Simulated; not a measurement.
**Geometry relaxation of Ga$_{17}$PbN$_{18}$ (part 1 of 4)**

Ga$_{17}$PbN$_{18}$ (defect cell, 36 atoms in the cell), computed with DFT PBEsol, scalar-relativistic, plane waves, PAW, spin-polarised.

The structure derives from a Materials Project entry. It belongs to a series of runs on one base structure; here: Pb_Ga, charge +0, atoms relaxed at the host's cell. Figures and captions count atoms from 1; the log counts them from 0 in places.

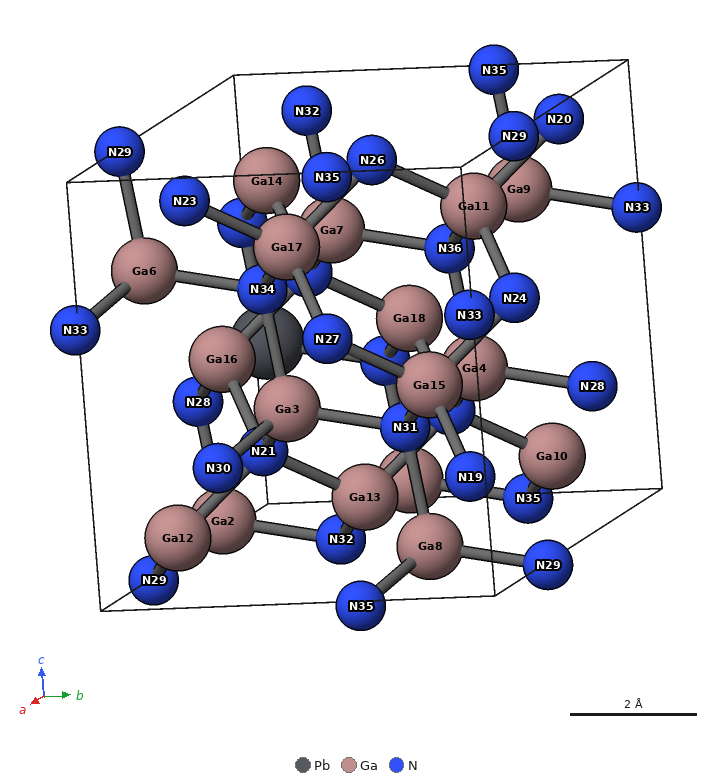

Figure 1. The input geometry (ball-and-stick view of the cell of the calculation, seen slightly off an axis; atoms are numbered from 1 in the order of the input). An atom can appear more than once, as a periodic image.

## Input
```yaml
crystal:
  lattice:
    - [-4.7742025203, 2.7563871102, -5.1851997849]
    - [4.7742025203, 2.7563871103, -5.1851997849]
    - [0.0, -5.5127742205, -5.1851997849]
  atoms:
    - { symbol: Pb, position: [0.0558306323, 0.0558306323, 0.3891639656], spin: 0.2 }
    - { symbol: Ga, position: [0.3891639656, 0.0558306323, 0.0558306323] }
    - { symbol: Ga, position: [0.7224972989, 0.3891639656, 0.3891639656] }
    - { symbol: Ga, position: [0.3891639656, 0.7224972989, 0.3891639656] }
    - { symbol: Ga, position: [0.0558306323, 0.3891639656, 0.0558306323] }
    - { symbol: Ga, position: [0.7224972989, 0.0558306323, 0.7224972989] }
    - { symbol: Ga, position: [0.3891639656, 0.3891639656, 0.7224972989] }
    - { symbol: Ga, position: [0.7224972989, 0.7224972989, 0.0558306323] }
    - { symbol: Ga, position: [0.0558306323, 0.7224972989, 0.7224972989] }
    - { symbol: Ga, position: [0.1113861878, 0.7780528545, 0.1113861878] }
    - { symbol: Ga, position: [0.4447195211, 0.7780528545, 0.7780528545] }
    - { symbol: Ga, position: [0.7780528545, 0.1113861878, 0.1113861878] }
    - { symbol: Ga, position: [0.4447195211, 0.4447195211, 0.1113861878] }
    - { symbol: Ga, position: [0.1113861878, 0.1113861878, 0.7780528545] }
    - { symbol: Ga, position: [0.7780528545, 0.7780528545, 0.4447195211] }
    - { symbol: Ga, position: [0.4447195211, 0.1113861878, 0.4447195211] }
    - { symbol: Ga, position: [0.7780528545, 0.4447195211, 0.7780528545] }
    - { symbol: Ga, position: [0.1113861878, 0.4447195211, 0.4447195211] }
    - { symbol: "N", position: [0.9302804789, 0.9302804789, 0.2636138122], spin: 0.2 }
    - { symbol: "N", position: [0.2636138122, 0.9302804789, 0.9302804789] }
    - { symbol: "N", position: [0.5969471455, 0.2636138122, 0.2636138122] }
    - { symbol: "N", position: [0.2636138122, 0.5969471455, 0.2636138122] }
    - { symbol: "N", position: [0.9302804789, 0.2636138122, 0.9302804789] }
    - { symbol: "N", position: [0.5969471455, 0.9302804789, 0.5969471455] }
    - { symbol: "N", position: [0.2636138122, 0.2636138122, 0.5969471455] }
    - { symbol: "N", position: [0.5969471455, 0.5969471455, 0.9302804789] }
    - { symbol: "N", position: [0.9302804789, 0.5969471455, 0.5969471455] }
    - { symbol: "N", position: [0.3191693677, 0.9858360344, 0.3191693677], spin: 0.2 }
    - { symbol: "N", position: [0.6525027011, 0.9858360344, 0.9858360344] }
    - { symbol: "N", position: [0.9858360344, 0.3191693677, 0.3191693677], spin: 0.2 }
    - { symbol: "N", position: [0.6525027011, 0.6525027011, 0.3191693677] }
    - { symbol: "N", position: [0.3191693677, 0.3191693677, 0.9858360344] }
    - { symbol: "N", position: [0.9858360344, 0.9858360344, 0.6525027011], spin: 0.2 }
    - { symbol: "N", position: [0.6525027011, 0.3191693677, 0.6525027011] }
    - { symbol: "N", position: [0.9858360344, 0.6525027011, 0.9858360344] }
    - { symbol: "N", position: [0.3191693677, 0.6525027011, 0.6525027011] }
  host:
    lattice:
      - [3.1828016802, 0.0, 0.0]
      - [-1.5914008401, 2.7563871102, 0.0]
      - [0.0, 0.0, 5.1851997849]
    atoms:
      - { symbol: Ga, position: [0.6666666667, 0.3333333333, 0.4991747699] }
      - { symbol: Ga, position: [0.3333333333, 0.6666666667, 0.9991747699] }
      - { symbol: "N", position: [0.6666666667, 0.3333333333, 0.8758252301] }
      - { symbol: "N", position: [0.3333333333, 0.6666666667, 0.3758252301] }
basis:
  ecutwfc: 420
  xc_grid: 2
kpoints:
  mp_grid: { grid: [2, 2, 2], shift: [0.5, 0.5, 0.5] }
hamiltonian:
  xc: pbesol
scf:
  occupations: { method: gaussian, width: 0.02 }
  lower_state_search: "off"
output:
  forces: true
  stress: false
  eigenvalues: true
  populations: true
  charged_corrections:
    defect_position: [0.05583063, 0.05583063, 0.38916397]
    epsilon: [[10.0979, 0.0, 0.0], [0.0, 10.0979, 0.0], [0.0, 0.0, 11.201]]
  write_density: true
  write_potential: true
  elf: true
  volumetric_format: npy
magnetization:
  spin_polarized: true
relax:
  adjacent_minimum: "off"
  f_tol: 0.03
  max_steps: 40
```

Command:
```bash
dft run input.yaml --threads 8 --pin off --max-ram 16384MiB --backend cpu --events-out ev --progress --plain --runs-dir out
```

## The program's output
```
Engine: dft, x86_64-unknown-linux-gnu
Pseudopotentials: kind: paw
Pseudopotential: Pb, paw, valence charge 14, recommended cutoff 420 eV (normal), Pb.paw
Pseudopotential: Ga, paw, valence charge 13, recommended cutoff 420 eV (normal), Ga.paw
Pseudopotential: N, paw, valence charge 5, recommended cutoff 420 eV (normal), N.paw
Functional definition: PBEsol
  exchange = pbesol_x
  correlation = pbesol_c
Crystal: 36 atoms, lattice volume = 409.409 Å³
Basis set: ecut = 420 eV, 7985 PW (Γ), exchange–correlation on 108×108×108 points (8 copies of the dense FFT grid, shifted against one another)
Bands: 199, of which v1, the nominal top of the filled ones, is band 163 counted from 1 (162 counted from 0)
Symmetry: 6 space group operations
Space group: R3m (ITA 160), of the structure as read, at distance tolerance 7.4e-5 Å
Magnetic group: BNS 160.65 (UNI 1295), of the structure as read, at distance tolerance 7.4e-5 Å
k-points: 2 of 8 (time reversal used)
Non-local potential: Pb, projectors of the file, l = 0: 2, l = 1: 2, l = 2: 2, l = 3: 2
Non-local potential: Ga, projectors of the file, l = 0: 2, l = 1: 2, l = 2: 3, l = 3: 1
Non-local potential: N, projectors of the file, l = 0: 2, l = 1: 2, l = 2: 1
PAW form: soft (Blöchl's): semilocal exchange-correlation on the pseudo side does not see the compensation charge
PAW frozen core: Pb, regenerated for the run's functional, and the local potential with it (the file was generated under x = pbe(κ = 0.804, μ = 0.2195149727645171), c = pbe(β = 0.06672455060314922))
PAW frozen core: Ga, regenerated for the run's functional, and the local potential with it (the file was generated under x = pbe(κ = 0.804, μ = 0.2195149727645171), c = pbe(β = 0.06672455060314922))
PAW frozen core: N, regenerated for the run's functional, and the local potential with it (the file was generated under x = pbe(κ = 0.804, μ = 0.2195149727645171), c = pbe(β = 0.06672455060314922))
PAW one-centre angular grid: Pb, 590 points (default); XC on 64 Gauss nodes
PAW one-centre angular grid: Ga, 590 points (default); XC on 64 Gauss nodes
PAW one-centre angular grid: N, 110 points (default); XC on 64 Gauss nodes
Initial density: superposition of atomic densities (chi_scale 0.1, normalization cell, long waves kept (reshape's long-wave potential 0.28 eV rms))
Starting moments: Σ|m| = 1 μB on 5 of 36 sites
Initial wavefunctions: pseudopotential atomic-orbital guess
Functional: x = pbesol(κ = 0.804, μ = 0.12345679012345678), c = pbesol(β = 0.046)
SCF iter   1: F=—  HF=-82229.240940 eV  |F-HF|=—  |Δ(HF+E_count)|=         —  Δρ=5.12e-2 (↑5.02e-2 ↓5.12e-2)  dr2=4.56e1  dr2_m=6.94e-2  M=0.483 μB ∫|m|=0.530 μB  β_m=0.30  ethr=3.10e-3  ⟨swp⟩=6.0  Hψ=2972  notcnv=0  defer=4
preconditioner: auto → Resta (q_TF=auto, 2.625 Å⁻¹)  ε∞=4.8  [insulator: Δε(μ)=0.038 eV  Ē_g=16.927 eV  σ=0.020 eV  W_gap=0.64  n_scr=124 (ndim 8)  ℏωp=33.1 eV  f_vac=0.000  D(μ)=21.14/eV (n_scr^D=196)  ε∞_Penn≈4.8]
spin=Collinear: Resta preconditioning applied to the charge; magnetization (m = ρ↑ − ρ↓) channel mixes plain (no charge-response kernel on spin).
SCF iter   2: F=—  HF=-82220.208570 eV  |F-HF|=—  |Δ(HF+E_count)|=    9.03e0  Δρ=2.98e-2 (↑2.91e-2 ↓2.98e-2)  dr2=1.47e1  dr2_m=3.56e-2  M=0.491 μB ∫|m|=0.521 μB  β_m=0.30  ethr=3.10e-3  ⟨swp⟩=3.0  Hψ=1160  notcnv=0  defer=122
SCF iter   3: F=—  HF=-82216.463507 eV  |F-HF|=—  |Δ(HF+E_count)|=    3.75e0  Δρ=1.38e-2 (↑1.34e-2 ↓1.38e-2)  dr2=1.88e0  dr2_m=1.70e-2  M=0.498 μB ∫|m|=0.519 μB  β_m=0.30  ethr=3.10e-3  ⟨swp⟩=4.5  Hψ=1414  notcnv=0  defer=122
SCF iter   4: F=—  HF=-82215.957049 eV  |F-HF|=—  |Δ(HF+E_count)|=   5.06e-1  Δρ=3.70e-3 (↑3.70e-3 ↓3.61e-3)  dr2=1.31e-1  dr2_m=9.12e-3  M=0.499 μB ∫|m|=0.519 μB  β_m=0.30  ethr=5.77e-4  ⟨swp⟩=5.0  Hψ=1230  notcnv=0  defer=114
SCF iter   5: F=—  HF=-82215.953855 eV  |F-HF|=—  |Δ(HF+E_count)|=   3.19e-3  Δρ=2.18e-3 (↑2.14e-3 ↓2.18e-3)  dr2=4.61e-2  dr2_m=5.24e-3  M=0.500 μB ∫|m|=0.520 μB  β_m=0.30  ethr=4.04e-5  ⟨swp⟩=3.0  Hψ=1349  notcnv=0  defer=114
SCF iter   6: F=—  HF=-82215.966928 eV  |F-HF|=—  |Δ(HF+E_count)|=   1.31e-2  Δρ=1.28e-3 (↑1.06e-3 ↓1.28e-3)  dr2=6.28e-3  dr2_m=2.95e-3  M=0.500 μB ∫|m|=0.521 μB  β_m=0.30  ethr=1.42e-5  ⟨swp⟩=3.0  Hψ=1392  notcnv=0  defer=114
SCF iter   7: F=—  HF=-82215.967256 eV  |F-HF|=—  |Δ(HF+E_count)|=   3.29e-4  Δρ=8.47e-4 (↑8.47e-4 ↓7.80e-4)  dr2=2.81e-3  dr2_m=1.73e-3  M=0.500 μB ∫|m|=0.521 μB  β_m=0.30  ethr=1.93e-6  ⟨swp⟩=4.0  Hψ=1714  notcnv=0  defer=114
Mixer restart at iter 7: flushing history
spin-set hold released at iteration 7 (site moments contracting): the magnetisation degrees of freedom join the quasi-Newton model from the next iteration; the mixer history was flushed
SCF iter   8: F=—  HF=-82215.967439 eV  |F-HF|=—  |Δ(HF+E_count)|=   1.82e-4  Δρ=5.85e-4 (↑5.85e-4 ↓5.73e-4)  dr2=8.90e-4  dr2_m=1.00e-3  M=0.500 μB ∫|m|=0.522 μB  β_m=0.58  ethr=8.66e-7  ⟨swp⟩=2.0  Hψ=901  notcnv=0  defer=114
SCF iter   9: F=—  HF=-82215.968286 eV  |F-HF|=—  |Δ(HF+E_count)|=   8.47e-4  Δρ=1.97e-4 (↑1.97e-4 ↓1.57e-4)  dr2=1.07e-4  dr2_m=9.45e-5  M=0.500 μB ∫|m|=0.523 μB  β_m=0.68  ethr=2.74e-7  ⟨swp⟩=3.0  Hψ=1437  notcnv=0  defer=114
SCF iter  10: F=—  HF=-82215.968414 eV  |F-HF|=—  |Δ(HF+E_count)|=   1.28e-4  Δρ=5.11e-5 (↑3.08e-5 ↓5.11e-5)  dr2=1.80e-5  dr2_m=2.84e-6  M=0.500 μB ∫|m|=0.523 μB  β_m=0.68  ethr=3.30e-8  ⟨swp⟩=2.5  Hψ=1461  notcnv=0  defer=114
iter 11 did not close the SCF: its close was put off for a magnetic moment that had not settled (scf_convergence_deferred on its scf_iter line)
SCF iter  11: F=-82215.968418 eV  HF=-82215.968417 eV  |F-HF|=3.73e-7  |Δ(HF+E_count)|=   3.36e-6  Δρ=1.57e-5 (↑1.57e-5 ↓1.18e-5)  dr2=1.94e-6  dr2_m=3.66e-7  M=0.500 μB ∫|m|=0.524 μB  β_m=0.75  ethr=5.54e-9  ⟨swp⟩=22.8  Hψ=9148  notcnv=0
SCF iter  12: F=-82215.968418 eV  HF=-82215.968418 eV  |F-HF|=9.44e-8  |Δ(HF+E_count)|=   9.90e-7  Δρ=4.81e-6 (↑4.81e-6 ↓4.65e-6)  dr2=3.40e-7  dr2_m=1.89e-8  M=0.500 μB ∫|m|=0.524 μB  ethr=5.97e-10  ⟨swp⟩=9.2  Hψ=6093  notcnv=0
SCF 1 converged in 12 iterations: F = -82215.968418 eV  dr2 = 3.40e-7
  greatest PAW one-centre occupation: 0.995 electrons in one spin orbital (limit 2), on the Ga atom at site 17 (counted from 0), in its partial waves of l = 2
relax step   1: F+E_penalty+E_count = -82215.96841838 eV  Δ(F+E_penalty+E_count) = +0.000e0 eV  max|allowed force component| = 4.879e0 eV/Å  Δτ_max = 0.0000 Å  (12 SCF iters, dr2 threshold 2.25e-5 eV, accepted)
Initial density: handed on by an earlier stage of this run
Starting moments: Σ|m| = 1 μB on 5 of 36 sites; this step starts from the density that it was given
Initial wavefunctions: those handed on with the density
iter 1 solved again at ethr=9.88e-5 eV; its pass at ethr=3.10e-3 eV (dr2=3.21e-1 eV) is discarded
SCF iter   1: F=—  HF=-82218.040398 eV  |F-HF|=—  |Δ(HF+E_count)|=         —  Δρ=6.49e-3 (↑6.12e-3 ↓6.49e-3)  dr2=3.23e-1  dr2_m=1.50e-2  M=0.500 μB ∫|m|=0.539 μB  β_m=0.30  ethr=9.88e-5  ⟨swp⟩=3.0  Hψ=3400  notcnv=0  defer=116
preconditioner: auto → Resta (q_TF=auto, 2.625 Å⁻¹)  ε∞=5.0  [insulator: Δε(μ)=0.063 eV  Ē_g=16.614 eV  σ=0.020 eV  W_gap=0.67  n_scr=124 (ndim 8)  ℏωp=33.1 eV  f_vac=0.003  D(μ)=19.29/eV (n_scr^D=190)  ε∞_Penn≈5.0]
spin=Collinear: Resta preconditioning applied to the charge; magnetization (m = ρ↑ − ρ↓) channel mixes plain (no charge-response kernel on spin).
SCF iter   2: F=—  HF=-82217.996631 eV  |F-HF|=—  |Δ(HF+E_count)|=   4.38e-2  Δρ=4.51e-3 (↑4.41e-3 ↓4.51e-3)  dr2=1.62e-1  dr2_m=8.73e-3  M=0.500 μB ∫|m|=0.539 μB  β_m=0.63  ethr=9.88e-5  ⟨swp⟩=2.5  Hψ=714  notcnv=0  defer=116
SCF iter   3: F=—  HF=-82217.960744 eV  |F-HF|=—  |Δ(HF+E_count)|=   3.59e-2  Δρ=1.04e-3 (↑9.60e-4 ↓1.04e-3)  dr2=1.28e-2  dr2_m=2.82e-4  M=0.500 μB ∫|m|=0.541 μB  β_m=0.62  ethr=4.98e-5  ⟨swp⟩=3.5  Hψ=1389  notcnv=0  defer=116
SCF iter   4: F=—  HF=-82217.957453 eV  |F-HF|=—  |Δ(HF+E_count)|=   3.29e-3  Δρ=2.93e-4 (↑2.93e-4 ↓2.68e-4)  dr2=1.26e-3  dr2_m=1.33e-5  M=0.500 μB ∫|m|=0.542 μB  β_m=0.76  ethr=3.94e-6  ⟨swp⟩=2.5  Hψ=1531  notcnv=0  defer=116
SCF iter   5: F=—  HF=-82217.957366 eV  |F-HF|=—  |Δ(HF+E_count)|=   8.71e-5  Δρ=1.03e-4 (↑1.02e-4 ↓1.03e-4)  dr2=1.58e-4  dr2_m=6.31e-7  M=0.500 μB ∫|m|=0.542 μB  β_m=0.73  ethr=3.89e-7  ⟨swp⟩=2.5  Hψ=1333  notcnv=0  defer=116
SCF iter   6: F=-82217.957316 eV  HF=-82217.957331 eV  |F-HF|=1.44e-5  |Δ(HF+E_count)|=   3.54e-5  Δρ=4.25e-5 (↑4.25e-5 ↓3.94e-5)  dr2=2.42e-5  dr2_m=1.42e-7  M=0.500 μB ∫|m|=0.542 μB  ethr=3.08e-8  ⟨swp⟩=19.0  Hψ=7926  notcnv=0
SCF 2 converged in 6 iterations: F = -82217.957316 eV  dr2 = 2.42e-5
[... from here on the iterations of each SCF are left out, up to the last one ...]
relax step   2: F+E_penalty+E_count = -82217.95731623 eV  Δ(F+E_penalty+E_count) = -1.989e0 eV  max|allowed force component| = 1.580e0 eV/Å  Δτ_max = 0.1592 Å  (6 SCF iters, dr2 threshold 1.00e-4 eV, accepted)
preconditioner: auto → Resta (q_TF=auto, 2.625 Å⁻¹)  ε∞=5.0  [insulator: Δε(μ)=0.161 eV  Ē_g=16.586 eV  σ=0.020 eV  W_gap=0.70  n_scr=124 (ndim 8)  ℏωp=33.1 eV  f_vac=0.004  D(μ)=21.34/eV (n_scr^D=202)  ε∞_Penn≈5.0]
spin=Collinear: Resta preconditioning applied to the charge; magnetization (m = ρ↑ − ρ↓) channel mixes plain (no charge-response kernel on spin).
SCF 3 converged in 8 iterations: F = -82218.345585 eV  dr2 = 2.29e-7
relax step   3: F+E_penalty+E_count = -82218.34558496 eV  Δ(F+E_penalty+E_count) = -3.883e-1 eV  max|allowed force component| = 4.078e-1 eV/Å  Δτ_max = 0.1446 Å  (8 SCF iters, dr2 threshold 1.00e-4 eV, accepted)
preconditioner: auto → Resta (q_TF=auto, 2.625 Å⁻¹)  ε∞=5.0  [insulator: Δε(μ)=0.223 eV  Ē_g=16.578 eV  σ=0.020 eV  W_gap=1.00  n_scr=124 (ndim 8)  ℏωp=33.1 eV  f_vac=0.005  D(μ)=0.00/eV (n_scr^D=0)  ε∞_Penn≈5.0]
spin=Collinear: Resta preconditioning applied to the charge; magnetization (m = ρ↑ − ρ↓) channel mixes plain (no charge-response kernel on spin).
SCF 4 converged in 6 iterations: F = -82218.370445 eV  dr2 = 3.36e-7
relax step   4: F+E_penalty+E_count = -82218.37044488 eV  Δ(F+E_penalty+E_count) = -2.486e-2 eV  max|allowed force component| = 1.198e-1 eV/Å  Δτ_max = 0.0188 Å  (6 SCF iters, dr2 threshold 1.11e-5 eV, accepted)
preconditioner: auto → Resta (q_TF=auto, 2.625 Å⁻¹)  ε∞=5.0  [insulator: Δε(μ)=0.226 eV  Ē_g=16.577 eV  σ=0.020 eV  W_gap=1.00  n_scr=124 (ndim 8)  ℏωp=33.1 eV  f_vac=0.005  D(μ)=0.00/eV (n_scr^D=0)  ε∞_Penn≈5.0]
spin=Collinear: Resta preconditioning applied to the charge; magnetization (m = ρ↑ − ρ↓) channel mixes plain (no charge-response kernel on spin).
SCF 5 converged in 5 iterations: F = -82218.371425 eV  dr2 = 1.87e-7
relax step   5: F+E_penalty+E_count = -82218.37142503 eV  Δ(F+E_penalty+E_count) = -9.801e-4 eV  max|allowed force component| = 1.475e-2 eV/Å  Δτ_max = 0.0105 Å  (5 SCF iters, dr2 threshold 9.57e-7 eV, accepted)
iter 1 solved again at ethr=5.81e-11 eV; its pass at ethr=3.10e-3 eV (dr2=1.89e-7 eV) is discarded
SCF iter   1: F=—  HF=-82218.371425 eV  |F-HF|=—  |Δ(HF+E_count)|=         —  Δρ=3.29e-6 (↑2.73e-6 ↓3.29e-6)  dr2=1.88e-7  dr2_m=4.05e-9  M=1.000 μB ∫|m|=1.124 μB  β_m=0.30  ethr=5.81e-11  ⟨swp⟩=1.0  Hψ=1864  notcnv=0
spin=Collinear: Resta preconditioning applied to the charge; magnetization (m = ρ↑ − ρ↓) channel mixes plain (no charge-response kernel on spin).
iter 2 did not close the SCF: its close was put off for a magnetic moment that had not settled (scf_convergence_deferred on its scf_iter line)
SCF iter   2: F=-82218.371425 eV  HF=-82218.371425 eV  |F-HF|=2.99e-8  |Δ(HF+E_count)|=   3.43e-8  Δρ=1.81e-6 (↑1.78e-6 ↓1.81e-6)  dr2=7.47e-8  dr2_m=2.52e-9  M=1.000 μB ∫|m|=1.124 μB  β_m=0.43  ethr=3.08e-11  ⟨swp⟩=6.0  Hψ=4848  notcnv=0
iter 3 did not close the SCF: its close was put off for a magnetic moment that had not settled (scf_convergence_deferred on its scf_iter line)
SCF iter   3: F=-82218.371425 eV  HF=-82218.371425 eV  |F-HF|=5.44e-9  |Δ(HF+E_count)|=   4.99e-9  Δρ=1.07e-6 (↑1.07e-6 ↓9.20e-7)  dr2=2.41e-8  dr2_m=8.08e-10  M=1.000 μB ∫|m|=1.124 μB  β_m=0.71  ethr=2.30e-11  ⟨swp⟩=5.5  Hψ=4633  notcnv=0
SCF iter   4: F=-82218.371425 eV  HF=-82218.371425 eV  |F-HF|=1.11e-9  |Δ(HF+E_count)|=  1.31e-10  Δρ=2.61e-7 (↑2.59e-7 ↓2.61e-7)  dr2=1.03e-9  dr2_m=1.92e-12  M=1.000 μB ∫|m|=1.124 μB  ethr=7.41e-12  ⟨swp⟩=5.5  Hψ=4342  notcnv=0
SCF 6 converged in 4 iterations: F = -82218.371425 eV  dr2 = 1.03e-9
relax step   6: F+E_penalty+E_count = -82218.37142514 eV  Δ(F+E_penalty+E_count) = -1.118e-7 eV  max|allowed force component| = 1.484e-2 eV/Å  Δτ_max = 0.0000 Å  (4 SCF iters, accepted)
```

Cost: the PBEsol relaxation behind this (36 atoms in its input) took 46 s (wall time) on 8 threads of AMD EPYC 9B14 (Zen 4), with a peak memory of 1.9 GiB. The machine was shared, and the program was a development build.
